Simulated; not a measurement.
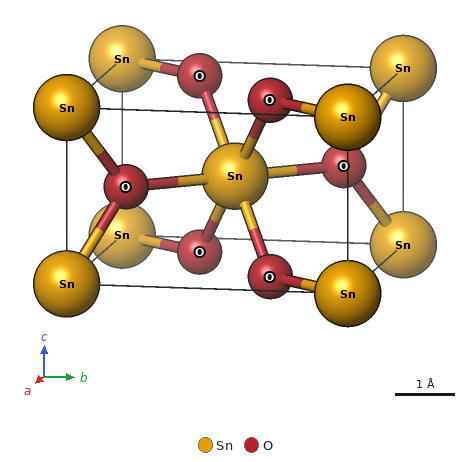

The structure as given in the input (ball-and-stick view of the cell of the calculation, seen slightly off an axis). An atom can appear more than once, as a periodic image. Near neighbours in the periodic cell (some may lie outside the picture): Sn has 6 O at 2.06 to 2.15 Å; O has 3 Sn at 2.06 to 2.15 Å.

Single-point calculation of SnO₂

System: SnO₂ (Pnnm, 6 atoms in the cell).
Method: DFT PBE, scalar-relativistic, plane waves, PAW, PAW set soft_1, no spin polarisation.

The structure derives from a Materials Project entry. Figures and captions count atoms from 1; the log counts them from 0 in places.

**What the program printed**
```
Engine: dft, aarch64-unknown-linux-gnu
Pseudopotentials: kind: paw
Pseudopotential: Sn, paw, valence charge 14, recommended cutoff 420 eV (normal), [file]
Pseudopotential: O, paw, valence charge 6, recommended cutoff 420 eV (normal), [file]
Functional definition: PBE
  parameter kappa = 0.804
  parameter beta = 0.06672455060314922
  exchange = pbe_x(kappa = kappa, mu = beta*pi^2/3)
  correlation = pbe_c(beta = beta)
Crystal: 6 atoms, lattice volume = 75.343 Å³
Basis set: ecut = 520 eV, 2047 PW (Γ), exchange–correlation on 80×80×48 points (8 copies of the dense FFT grid, shifted against one another)
Bands: 32, of which v1, the nominal top of the filled ones, is band 26 counted from 1 (25 counted from 0)
Symmetry: 8 space group operations
Space group: Pnnm (ITA 58), of the structure as read, at distance tolerance 4.2e-5 Å
k-points: 80 of 288
Non-local potential: Sn, projectors of the file, l = 0: 2, l = 1: 2, l = 2: 2, l = 3: 1
Non-local potential: O, projectors of the file, l = 0: 2, l = 1: 2, l = 2: 1
PAW form: soft (Blöchl's): semilocal exchange-correlation on the pseudo side does not see the compensation charge
PAW one-centre angular grid: Sn, 590 points (default); XC on 64 Gauss nodes
PAW one-centre angular grid: O, 110 points (default); XC on 64 Gauss nodes
Initial density: superposition of atomic densities (chi_scale 0.1, normalization cell, long waves kept (reshape's long-wave potential 0.01 eV rms))
Initial wavefunctions: pseudopotential atomic-orbital guess
Functional: x = pbe(κ = 0.804, μ = 0.2195149727645171), c = pbe(β = 0.06672455060314922)
SCF iter   1: F=—  HF=-14318.630830 eV  |F-HF|=—  |Δ(HF+E_count)|=         —  Δρ=7.43e-2  dr2=3.20e0  ethr=3.10e-3  ⟨swp⟩=6.1  Hψ=12370  notcnv=0  defer=3
preconditioner: auto → Resta (q_TF=auto, 2.565 Å⁻¹)  ε∞=3.4  [insulator: Δε(μ)=1.506 eV  Ē_g=19.744 eV  σ=0.050 eV  W_gap=1.00  n_scr=22 (ndim 8)  ℏωp=30.8 eV  f_vac=0.002  D(μ)=0.00/eV (n_scr^D=0)  ε∞_Penn≈3.4]
SCF iter   2: F=—  HF=-14318.051477 eV  |F-HF|=—  |Δ(HF+E_count)|=   5.79e-1  Δρ=3.71e-2  dr2=7.93e-1  ethr=3.10e-3  ⟨swp⟩=3.0  Hψ=5614  notcnv=0  defer=146
SCF iter   3: F=—  HF=-14317.940201 eV  |F-HF|=—  |Δ(HF+E_count)|=   1.11e-1  Δρ=6.10e-3  dr2=2.31e-2  ethr=1.53e-3  ⟨swp⟩=2.8  Hψ=4554  notcnv=0  defer=146
SCF iter   4: F=—  HF=-14317.948288 eV  |F-HF|=—  |Δ(HF+E_count)|=   8.09e-3  Δρ=1.01e-3  dr2=5.46e-4  ethr=4.44e-5  ⟨swp⟩=2.5  Hψ=4205  notcnv=0  defer=145
SCF iter   5: F=—  HF=-14317.949329 eV  |F-HF|=—  |Δ(HF+E_count)|=   1.04e-3  Δρ=1.66e-4  dr2=3.15e-5  ethr=1.05e-6  ⟨swp⟩=2.1  Hψ=3739  notcnv=0  defer=145
SCF iter   6: F=—  HF=-14317.949367 eV  |F-HF|=—  |Δ(HF+E_count)|=   3.82e-5  Δρ=6.05e-5  dr2=2.54e-6  ethr=6.06e-8  ⟨swp⟩=2.0  Hψ=4455  notcnv=0  defer=145
SCF iter   7: F=—  HF=-14317.949368 eV  |F-HF|=—  |Δ(HF+E_count)|=   1.44e-6  Δρ=1.24e-5  dr2=1.31e-7  ethr=4.89e-9  ⟨swp⟩=2.0  Hψ=4459  notcnv=0  defer=145
SCF iter   8: F=-14317.949368 eV  HF=-14317.949368 eV  |F-HF|=5.06e-9  |Δ(HF+E_count)|=   1.39e-7  Δρ=2.17e-6  dr2=3.52e-9  ethr=1.92e-10  ⟨swp⟩=15.8  Hψ=20200  notcnv=0
SCF 1 converged in 8 iterations: F = -14317.949368 eV  dr2 = 3.52e-9
  greatest PAW one-centre occupation: 0.996 electrons in one spin orbital (limit 2), on the Sn atom at site 0 (counted from 0), in its partial waves of l = 2
SCF converged after 8 iterations
Free energy (F): -14317.949368 eV
Harris-Foulkes:  -14317.949368 eV  (|F-HF|=5.06e-9)
Internal energy: -14317.949368 eV  (E = F + TS)
E sigma→0 (E₀):  -14317.949368 eV
Fermi energy:    9.188589 eV
--- Per-component energies (eV) ---
  E_band       = -153.993343
  E_kinetic    = 1014.317946
  E_local      = -3302.650093  (includes V_loc(G=0)·N_el)
  E_nonlocal   = 500.889144
  E_hartree    = 1494.873896
  E_xc         = -535.281110
  E_vxc        = -523.124803  (∫ρ·V_xc dr)
  E_paw        = -9399.395603  (= ΣΔE_a)
  E_vpaw       = -833.174535  (= ΣTr[D̂ρ^β])
  E_aug_tail   = 0.001020  (compensation charges beyond the density's cutoff)
  E_ewald      = -4090.704568
  E_smearing   = -0.000000  (= −TS)
  E_closure    = 0.000000  (closes the sum)
  Σ components = -14317.949368   (vs F -14317.949368, Δ=0.00e0)
--- Forces (eV/Å), atoms counted from 1 ---
  atom   1  Sn    -0.00000000     0.00000000    -0.00000000
  atom   2  Sn    -0.00000000    -0.00000000    -0.00000000
  atom   3  O      0.06632556    -0.13658896     0.00000000
  atom   4  O      0.06632556     0.13658896     0.00000000
  atom   5  O     -0.06632556    -0.13658896    -0.00000000
  atom   6  O     -0.06632556     0.13658896    -0.00000000
  max |Σ_I F_I| component: 1.39e-17 eV/Å
--- Stress (GPa, compression-positive) ---
       -3.961310       0.000000       0.000000
        0.000000      -1.562929       0.000000
        0.000000       0.000000      12.807480
  P = ⅓ Tr σ = 2.4277 GPa (24.277 kbar)
--- Band table (eV; the first three rows and the last of 80) ---
  k-point 0: bands = ["-12.3065", "-11.7638", "-11.4145", "-11.3690", "-11.3641", "-11.2746", "-11.2541", "-11.2097", "-11.2048", "-11.2040", "-9.8895", "-8.3535", "-8.1975", "-6.8725", "0.7492", "4.2868", "5.0235", "5.4685", "5.8309", "6.4762", "6.9413", "7.6680", "7.7935", "7.8755", "8.0989", "8.6097", "9.7621", "14.9785", "15.2334", "15.4285", "19.1196", "19.1336"]
  k-point 1: bands = ["-12.2241", "-11.6677", "-11.5277", "-11.5264", "-11.3842", "-11.2684", "-11.2565", "-11.2294", "-11.2261", "-11.2088", "-9.8117", "-8.0870", "-7.9459", "-6.9529", "0.7781", "4.4633", "5.1564", "5.2049", "5.9243", "5.9447", "6.3566", "7.0405", "7.2076", "7.9687", "8.1209", "8.5688", "10.6822", "15.2281", "15.8747", "16.0499", "18.3344", "19.1717"]
  k-point 2: bands = ["-12.0117", "-11.8546", "-11.8504", "-11.4639", "-11.3038", "-11.2766", "-11.2734", "-11.2595", "-11.2516", "-11.2068", "-9.5468", "-7.5003", "-7.3925", "-7.2177", "0.8855", "4.3291", "4.7590", "4.9375", "5.3849", "5.9221", "5.9671", "6.2370", "6.2521", "7.9680", "8.0020", "8.2877", "12.1613", "15.4568", "17.2530", "17.3235", "17.4151", "19.2434"]
  k-point 79: bands = ["-12.2271", "-12.2271", "-11.5523", "-11.5523", "-11.3400", "-11.3400", "-11.2172", "-11.2172", "-11.1347", "-11.1347", "-8.2377", "-8.2377", "-6.7641", "-6.7641", "1.1761", "1.1761", "3.9643", "3.9643", "6.0435", "6.0435", "6.2819", "6.2819", "7.7836", "7.7836", "7.9684", "7.9684", "13.0503", "13.0503", "17.3218", "17.3218", "19.0950", "19.0950"]
```

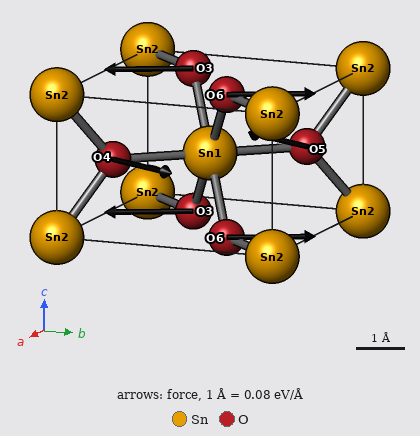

Forces on the atoms as black arrows (ball-and-stick view of the cell of the calculation, seen slightly off an axis; atoms are numbered from 1 in the order of the input). The largest act on all 4 O atoms (0.15 eV/Å). The geometry is not a stationary point of this energy.

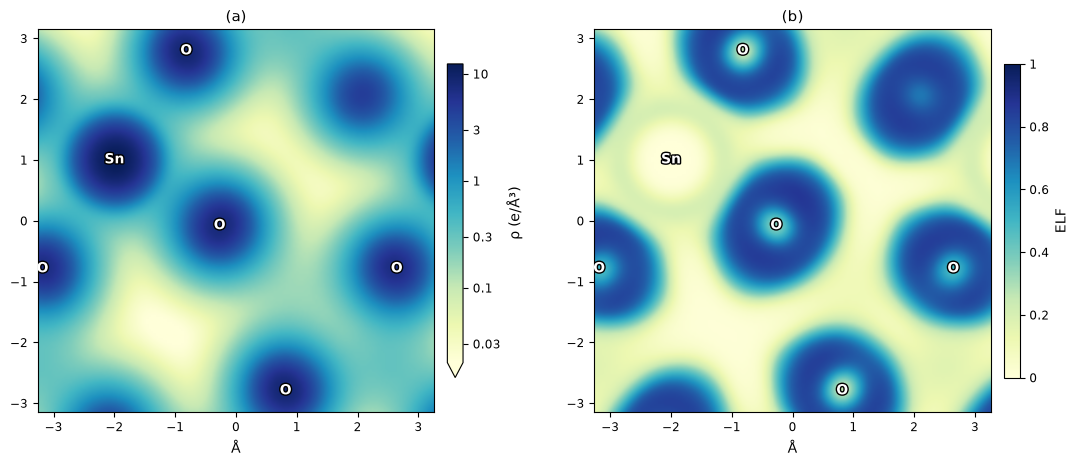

(a) valence electron density; (b) ELF on the (111) plane of the conventional cell. The section cuts through Sn and O sites. Sn–O (2.06 Å): the density is about 0.65 e/Å³ at the midpoint; the ELF is about 0.30 at the midpoint. Sn–O (2.15 Å): ρ is about 0.52 e/Å³ halfway; the ELF is about 0.25 at the midpoint. Away from the nuclei the density in this plane falls to 0.02 e/Å³ at its lowest. In a PAW calculation such maps are meaningful between the atoms, not at the nuclei.

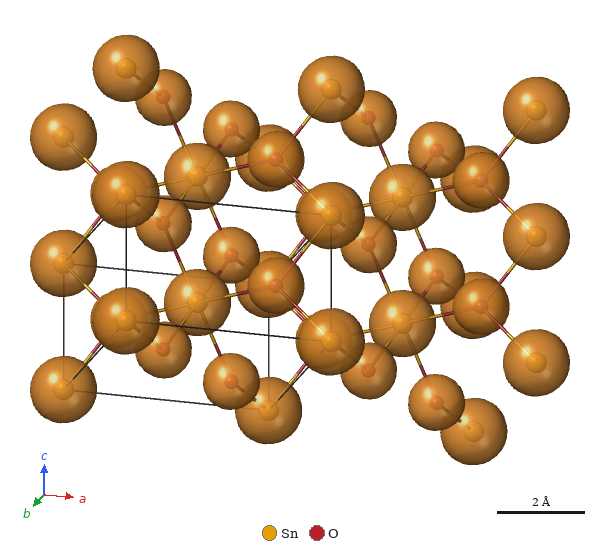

Isosurface of the valence pseudo-density at 1.5 e/Å³ (orange), seen at an oblique angle. Sticks mark near contacts. The outline is the cell set on symmetry axes. At this value the density breaks into separate islands; it holds about 60 % of the electrons treated as valence (semicore included). It is pinched off along the Sn–O (2.06 Å) and Sn–O (2.15 Å) contacts. On the grid the lowest density along these lines, outside the cores, is 0.65 e/Å³ (Sn–O, 2.06 Å) and 0.52 e/Å³ (Sn–O, 2.15 Å).

This output came from the following input.

**The input**
```yaml
crystal:
  lattice:
    - [4.9405222631, 0.0, 0.0]
    - [0.0, 4.9405362667, 0.0]
    - [0.0, 0.0, 3.0866914697]
  atoms:
    - { symbol: Sn, position: [0.5, 0.5, 0.5] }
    - { symbol: Sn, position: [0.0, 0.0, 0.0] }
    - { symbol: O, position: [0.2819646748, 0.3312350192, 0.0] }
    - { symbol: O, position: [0.7819646748, 0.1687649808, 0.5] }
    - { symbol: O, position: [0.2180353252, 0.8312350192, 0.5] }
    - { symbol: O, position: [0.7180353252, 0.6687649808, 0.0] }
basis:
  ecutwfc: 520.0
kpoints:
  mp_grid: { grid: [6, 6, 8] }
hamiltonian:
  xc: pbe
  pseudopotentials: { kind: paw, paw: { folder: soft_1 } }
scf:
  occupations: { method: gaussian, width: 0.05 }
output:
  forces: true
  stress: true
  eigenvalues: true
  write_density: true
  write_potential: true
  elf: true
  volumetric_format: npy
```

Command:
```bash
dft run input.yaml --threads 2 --pin off --max-ram 4096MiB --backend cpu --events-out ev --progress --plain --runs-dir out
```

**Key numbers**

- outcome: converged
- space group (tolerance 0.01 Å): Pnnm (58)
- electrons treated: 52
- free energy: −14317.9494 eV
- Fermi energy: 9.189 eV
- gap on the k-point mesh: 1.15 eV
- pressure: 2.43 GPa
- largest force (length of the vector): 0.152 eV/Å
- hardware: 2 threads of Arm Neoverse N1, 98 GiB of memory available, shared host
- wall time: 20 s (CPU time 38 s)
- peak memory: 0.47 GiB
